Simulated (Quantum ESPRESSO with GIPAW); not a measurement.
# Reading a static ¹¹⁹Sn powder pattern: SnS₂

Berndtite-2T (SnS₂), trigonal, space group P3̄m1 (No. 164). The magnetic shielding tensors come from a GIPAW calculation (PBEsol, Quantum ESPRESSO), after the atoms had been relaxed in the given cell. The plot shows what the Sn site would give in a powder that doesn't spin, from the shielding tensor alone; couplings to other nuclei are left out, and 3.0 ppm of broadening is added. No reference line is used, so all values count from the isotropic shift.

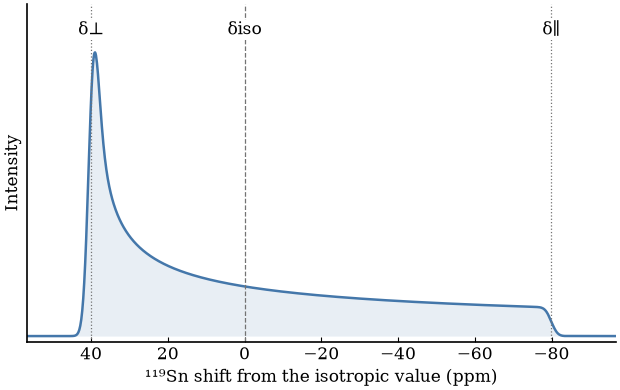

Each Sn atom has six S at 2.57 Å. Two of the three principal shifts coincide, so the pattern has one high edge at δ⊥ = 40.0 ppm, where the field lies across the unique axis, and runs out at δ∥ = −80.0 ppm, where it lies along it. Far more crystallites have the axis across the field than along it, which is why the edge at δ⊥ is the high one. The span is 120.0 ppm. Fast spinning at the magic angle would gather all this into one line at zero, the mean of the three. No spin–orbit coupling is included, which matters for Sn and for light atoms bound to it.

Wall times in the study that this comes from, which may hold more runs than are used here (PBEsol, SnS2, 3 atoms, k-mesh 14×14×8, cutoff 55 Ry), all on 4 MPI ranks of Arm Neoverse V1, shared host:

| program | run | wall time |
| --- | --- | --- |
| Quantum ESPRESSO's pw.x | SCF | 50 s |
| Quantum ESPRESSO's gipaw.x | NMR shieldings | 16 min |

Each time is that of one step. Some steps read the files of earlier runs, which need not all be listed here.

[This study's Quantum ESPRESSO runs used a patched development version (8.0dev).]
